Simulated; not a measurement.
## MnCuO$_{2}$: single-point calculation (part 1 of 2)

- system: MnCuO$_{2}$ (C2/m, 8 atoms in the cell)
- method: DFT, PBE, plane waves, PAW, Ueff = 3.9 eV on Mn d; Ueff = 4 eV on Cu d, spin-polarised

The structure derives from a Materials Project entry.

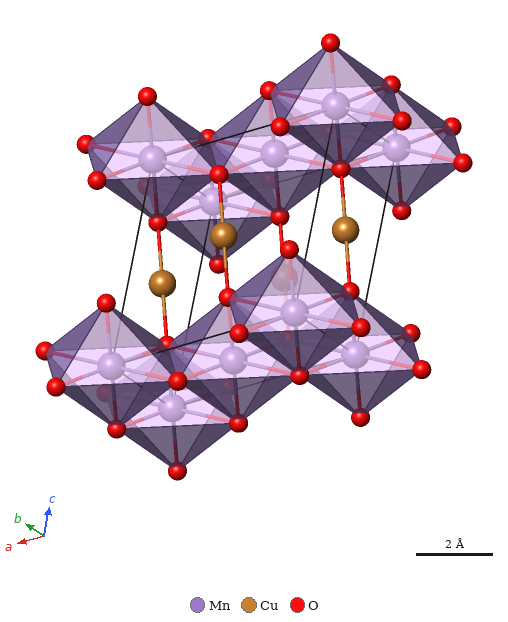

**Figure 1.** The structure as given in the input (polyhedral view of the cell of the calculation, seen at an oblique angle; polyhedra are completed across the faces of the cell).

The input
```yaml
crystal:
  lattice:
    - [5.7829544527, 0.0, 0.0831055839]
    - [0.0, 2.9470265102, 0.0]
    - [-1.382860893, 0.0, 5.7491195643]
  atoms:
    - { symbol: Mn, position: [0.0, 0.0, 0.0], spin: 5.0 }
    - { symbol: Cu, position: [0.5, 0.0, 0.5], spin: -1.0 }
    - { symbol: O, position: [0.5973608304, 0.0, 0.8224022458] }
    - { symbol: O, position: [0.4026391696, 0.0, 0.1775977542] }
    - { symbol: Mn, position: [0.5, 0.5, 0.0], spin: -5.0 }
    - { symbol: Cu, position: [1.0, 0.5, 0.5], spin: 1.0 }
    - { symbol: O, position: [1.0973608304, 0.5, 0.8224022458] }
    - { symbol: O, position: [0.9026391696, 0.5, 0.1775977542] }
basis:
  ecutwfc: 300
  ecutrho_ratio: 4
kpoints:
  mp_grid: { grid: [4, 4, 2] }
hamiltonian:
  xc: pbe
  hubbard:
    sites:
      - { species: Mn, l: d, u_eff: 3.9 }
      - { species: Cu, l: d, u_eff: 4.0 }
scf:
  occupations: { method: gaussian, width: 0.05 }
output:
  forces: true
  stress: true
  eigenvalues: true
  populations: true
  hubbard: { sites: [{ species: Mn, l: d }, { species: Cu, l: d }] }
magnetization:
  spin_polarized: true
```

Machine: 2 threads of Arm Neoverse V1, 24 GiB of memory available, shared host.

Run as:
```bash
dft run input.yaml --threads 2 --pin off --max-ram 5120MiB --backend cpu --events-out ev --progress --plain --runs-dir out
```

The program's output
```
Warning: basis.ecutwfc = 300 eV is below the records' recommended 420 eV, and the density's cutoff is lower with it unless basis.ecutrho_ratio is high enough to keep the records' density cutoff: compare with a run at a higher cutoff
Warning: basis.ecutrho_ratio = 4 (ecutrho = 1200 eV) is below the records' recommended 1680 eV
Mn: projections on atomic orbitals take those of the free atom [Ne] 3s2 3p6 3d5 4s2, of charge +0.00 (hamiltonian.pseudopotentials.projection_atoms); the dataset's partial waves leave at most 9.0e-7 of an orbital's norm unspanned inside its sphere
Cu: projections on atomic orbitals take those of the free atom [Ne] 3s2 3p6 3d10 4s1, of charge +0.00 (hamiltonian.pseudopotentials.projection_atoms); the dataset's partial waves leave at most 2.0e-6 of an orbital's norm unspanned inside its sphere
O: projections on atomic orbitals take those of the free atom [He] 2s2 2p4, of charge +0.00 (hamiltonian.pseudopotentials.projection_atoms); the dataset's partial waves leave at most 1.9e-8 of an orbital's norm unspanned inside its sphere
Engine: dft, aarch64-unknown-linux-gnu
Pseudopotentials: kind: paw
Pseudopotential: Mn, paw, valence charge 15, recommended cutoff 420 eV (normal), Mn.paw
Pseudopotential: Cu, paw, valence charge 19, recommended cutoff 420 eV (normal), Cu.paw
Pseudopotential: O, paw, valence charge 6, recommended cutoff 420 eV (normal), O.paw
Functional definition: PBE
  parameter kappa = 0.804
  parameter beta = 0.06672455060314922
  exchange = pbe_x(kappa = kappa, mu = beta*pi^2/3)
  correlation = pbe_c(beta = beta)
Crystal: 8 atoms, lattice volume = 98.318 Å³
Basis set: ecut = 300 eV, 1159 PW (Γ), exchange–correlation on 72×36×72 points (8 copies of the dense FFT grid, shifted against one another)
Bands: 63, of which v1, the nominal top of the filled ones, is band 46 counted from 1 (45 counted from 0)
Symmetry: 4 space group operations
Space group: P2/m (ITA 10), of the structure as read, at distance tolerance 4.6e-5 Å
Magnetic group: BNS 10.49 (UNI 56), of the structure as read, at distance tolerance 4.6e-5 Å
k-points: 18 of 32
Non-local potential: Mn, projectors of the file, l = 0: 3, l = 1: 2, l = 2: 3, l = 3: 1
Non-local potential: Cu, projectors of the file, l = 0: 3, l = 1: 2, l = 2: 3, l = 3: 1
Non-local potential: O, projectors of the file, l = 0: 2, l = 1: 2, l = 2: 1
PAW form: soft (Blöchl's): semilocal exchange-correlation on the pseudo side does not see the compensation charge
PAW one-centre angular grid: Mn, 590 points (default); XC on 64 Gauss nodes
PAW one-centre angular grid: Cu, 590 points (default); XC on 64 Gauss nodes
PAW one-centre angular grid: O, 110 points (default); XC on 64 Gauss nodes
Initial density: superposition of atomic densities (chi_scale 0.1, normalization cell, long waves kept (reshape's long-wave potential 0.21 eV rms))
Starting moments: Σ|m| = 12 μB on 4 of 8 sites
Starting magnetic order: antiferromagnet; a translation exchanges its spin sublattices: spin-degenerate at every k-point
Initial wavefunctions: pseudopotential atomic-orbital guess
Functional: x = pbe(κ = 0.804, μ = 0.2195149727645171), c = pbe(β = 0.06672455060314922)
SCF iter   1: F=—  HF=-23310.257799 eV  |F-HF|=—  |Δ(HF+E_count)|=         —  Δρ=9.36e-2 (↑9.36e-2 ↓9.36e-2)  dr2=1.48e1  dr2_m=3.95e0  M=0.000 μB ∫|m|=9.239 μB  β_m=0.30  ethr=3.10e-3  ⟨swp⟩=4.5  Hψ=3556  notcnv=0  defer=44
preconditioner: auto → Resta (q_TF=auto, 2.698 Å⁻¹)  ε∞=6.5  [insulator: Δε(μ)=0.091 eV  Ē_g=12.378 eV  σ=0.050 eV  W_gap=0.75  n_scr=34 (ndim 8)  ℏωp=29.0 eV  f_vac=0.007  D(μ)=3.37/eV (n_scr^D=26)  ε∞_Penn≈6.5]
spin=Collinear: Resta preconditioning applied to the charge; magnetization (m = ρ↑ − ρ↓) channel mixes plain (no charge-response kernel on spin).
SCF iter   2: F=—  HF=-23308.871936 eV  |F-HF|=—  |Δ(HF+E_count)|=    1.39e0  Δρ=5.97e-2 (↑5.97e-2 ↓5.97e-2)  dr2=1.11e0  dr2_m=2.82e0  M=0.000 μB ∫|m|=9.293 μB  β_m=0.30  ethr=3.10e-3  ⟨swp⟩=2.7  Hψ=2155  notcnv=0  defer=159
preconditioner: auto → Kerker (q_TF=auto, 2.698 Å⁻¹)  [metal: Δε(μ)=0.039 eV  Ē_g=12.674 eV  σ=0.050 eV  W_gap=0.37  n_scr=34 (ndim 8)  ℏωp=29.0 eV  f_vac=0.008  D(μ)=3.15/eV (n_scr^D=26)]
spin=Collinear: Kerker preconditioning applied to the charge; magnetization (m = ρ↑ − ρ↓) channel mixes plain (no charge-response kernel on spin).
SCF iter   3: F=—  HF=-23309.488367 eV  |F-HF|=—  |Δ(HF+E_count)|=   6.16e-1  Δρ=4.55e-2 (↑4.55e-2 ↓4.55e-2)  dr2=3.93e-1  dr2_m=1.69e0  M=0.000 μB ∫|m|=9.141 μB  β_m=0.30  ethr=1.21e-3  ⟨swp⟩=2.0  Hψ=1454  notcnv=0  defer=165
SCF iter   4: F=—  HF=-23309.905454 eV  |F-HF|=—  |Δ(HF+E_count)|=   4.17e-1  Δρ=3.24e-2 (↑3.24e-2 ↓3.24e-2)  dr2=8.93e-2  dr2_m=9.14e-1  M=0.000 μB ∫|m|=9.040 μB  β_m=0.30  ethr=4.27e-4  ⟨swp⟩=2.2  Hψ=1647  notcnv=0  defer=165
SCF iter   5: F=—  HF=-23310.152223 eV  |F-HF|=—  |Δ(HF+E_count)|=   2.47e-1  Δρ=2.40e-2 (↑2.40e-2 ↓2.40e-2)  dr2=3.23e-2  dr2_m=5.12e-1  M=0.000 μB ∫|m|=8.944 μB  β_m=0.30  ethr=9.70e-5  ⟨swp⟩=2.3  Hψ=2125  notcnv=0  defer=161
SCF iter   6: F=—  HF=-23310.292802 eV  |F-HF|=—  |Δ(HF+E_count)|=   1.41e-1  Δρ=1.81e-2 (↑1.81e-2 ↓1.81e-2)  dr2=5.74e-3  dr2_m=2.93e-1  M=0.000 μB ∫|m|=8.862 μB  β_m=0.30  ethr=3.51e-5  ⟨swp⟩=2.0  Hψ=1973  notcnv=0  defer=161
Mixer restart at iter 6: flushing history
spin-set hold released at iteration 6 (site moments contracting): the magnetisation degrees of freedom join the quasi-Newton model from the next iteration; the mixer history was flushed
SCF iter   7: F=—  HF=-23310.371537 eV  |F-HF|=—  |Δ(HF+E_count)|=   7.87e-2  Δρ=1.39e-2 (↑1.39e-2 ↓1.39e-2)  dr2=5.65e-3  dr2_m=1.73e-1  M=0.000 μB ∫|m|=8.801 μB  β_m=0.65  ethr=6.24e-6  ⟨swp⟩=2.0  Hψ=1889  notcnv=0  defer=161
SCF iter   8: F=—  HF=-23310.496551 eV  |F-HF|=—  |Δ(HF+E_count)|=   1.25e-1  Δρ=2.76e-3 (↑2.76e-3 ↓2.76e-3)  dr2=1.20e-2  dr2_m=3.69e-3  M=0.000 μB ∫|m|=8.612 μB  β_m=0.70  ethr=6.14e-6  ⟨swp⟩=2.1  Hψ=2105  notcnv=0  defer=161
SCF iter   9: F=—  HF=-23310.499019 eV  |F-HF|=—  |Δ(HF+E_count)|=   2.47e-3  Δρ=2.33e-3 (↑2.33e-3 ↓2.33e-3)  dr2=8.42e-3  dr2_m=1.53e-3  M=0.000 μB ∫|m|=8.581 μB  β_m=0.67  ethr=6.14e-6  ⟨swp⟩=2.0  Hψ=2116  notcnv=0  defer=161
SCF iter  10: F=—  HF=-23310.498408 eV  |F-HF|=—  |Δ(HF+E_count)|=   6.11e-4  Δρ=8.76e-4 (↑8.76e-4 ↓8.76e-4)  dr2=2.07e-3  dr2_m=3.41e-4  M=0.000 μB ∫|m|=8.549 μB  β_m=0.62  ethr=6.14e-6  ⟨swp⟩=2.0  Hψ=1845  notcnv=0  defer=161
SCF iter  11: F=—  HF=-23310.498300 eV  |F-HF|=—  |Δ(HF+E_count)|=   1.08e-4  Δρ=3.23e-4 (↑3.23e-4 ↓3.23e-4)  dr2=3.87e-4  dr2_m=1.83e-5  M=0.000 μB ∫|m|=8.532 μB  β_m=0.80  ethr=2.25e-6  ⟨swp⟩=2.1  Hψ=1402  notcnv=0  defer=161
SCF iter  12: F=—  HF=-23310.498260 eV  |F-HF|=—  |Δ(HF+E_count)|=   3.99e-5  Δρ=1.16e-4 (↑1.16e-4 ↓1.16e-4)  dr2=1.25e-4  dr2_m=2.32e-6  M=0.000 μB ∫|m|=8.528 μB  β_m=0.90  ethr=4.20e-7  ⟨swp⟩=1.6  Hψ=1160  notcnv=0  defer=161
SCF iter  13: F=—  HF=-23310.498240 eV  |F-HF|=—  |Δ(HF+E_count)|=   2.07e-5  Δρ=9.48e-5 (↑9.48e-5 ↓9.48e-5)  dr2=5.17e-5  dr2_m=4.18e-7  M=0.000 μB ∫|m|=8.526 μB  β_m=0.95  ethr=1.36e-7  ⟨swp⟩=2.1  Hψ=1433  notcnv=0  defer=161
SCF iter  14: F=—  HF=-23310.498232 eV  |F-HF|=—  |Δ(HF+E_count)|=   7.83e-6  Δρ=2.90e-5 (↑2.90e-5 ↓2.90e-5)  dr2=1.50e-6  dr2_m=3.40e-7  M=0.000 μB ∫|m|=8.526 μB  β_m=0.98  ethr=5.62e-8  ⟨swp⟩=2.2  Hψ=1366  notcnv=0  defer=161
SCF iter  15: F=—  HF=-23310.498232 eV  |F-HF|=—  |Δ(HF+E_count)|=   2.82e-7  Δρ=1.55e-5 (↑1.55e-5 ↓1.55e-5)  dr2=4.69e-7  dr2_m=4.14e-8  M=0.000 μB ∫|m|=8.527 μB  β_m=0.96  ethr=1.63e-9  ⟨swp⟩=2.0  Hψ=1621  notcnv=0  defer=161
SCF iter  16: F=-23310.498232 eV  HF=-23310.498232 eV  |F-HF|=3.17e-8  |Δ(HF+E_count)|=   7.30e-8  Δρ=5.20e-6 (↑5.20e-6 ↓5.20e-6)  dr2=3.97e-8  dr2_m=1.12e-8  M=0.000 μB ∫|m|=8.527 μB  ethr=1.09e-10  ⟨swp⟩=7.7  Hψ=4960  notcnv=0
SCF 1 converged in 16 iterations: F = -23310.498232 eV  dr2 = 3.97e-8
  greatest PAW one-centre occupation: 1.002 electrons in one spin orbital (limit 2), on the Mn atom at site 4 (counted from 0), in its partial waves of l = 1
```

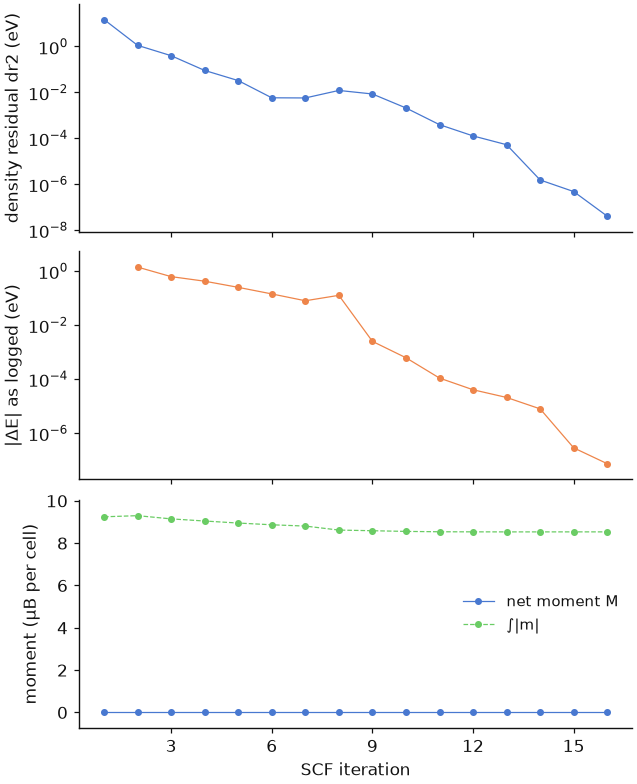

**Figure 2.** Convergence of the self-consistent field: density residual dr2, size of the energy change and magnetic moment against the SCF iteration. The residual comes down, with one marked jump up, by a factor of about 2, at step 8. The net moment stays at 0.0 μB per cell.

```
WARN: an SCF from ferrimagnetic starting moments (-5.00, -1.00, 0.00, 0.00, -5.00, 1.00, 0.00, 0.00 Bohr magnetons, atom by atom) was not made, by what the run has read of turns of its moments that order reads lower: the deck asks for what bars it, or types moments that do (magnetization.spin_polarized, in the input reference, names some of the keys), or the run goes by scf.lower_state_search: light, the default, which as a rule tries one only behind a close that has lost an order of both signs, or on which an open d or half-filled 4f shell of a PAW file has lost a moment that was set nearer to Hund's than to what is left; or, under a Hubbard U, one that names an f shell that the input leaves bare beside given moments, or a larger moment for a shell of low spin that is given one. standard, with a start from the atoms, tries one behind each close (in a relaxation, ahead of its steps or at their end). To set out from that order, type those moments (crystal.atoms[].spin; where shells were raised to Hund's moment, beside crystal.symmetry.detect: false) under scf.lower_state_search: light. The bands of the close that named these starting moments, or of the one ahead of a search that led to it (under cold or Methfessel-Paxton smearing those of the Gaussian ahead of it) read a cost of -5.69 meV for the turn to them, carried on from a small turn (-5.69 by the pairs of d shells alone)
SCF converged after 16 iterations
Magnetization: 0.0000 μB (46.0000 up, 46.0000 down)
Absolute magnetization: 8.5297 μB (∫|ρ↑−ρ↓|, with the PAW one-centre terms)
Spin contamination: 4.1728 ħ² per cell (⟨S²⟩ above its minimum at these occupations)
```

The run behind this (8 atoms in its input) took 6.8 s (wall time) on 2 threads of Arm Neoverse V1. The machine was shared, so the time is rough. The program was a development build.
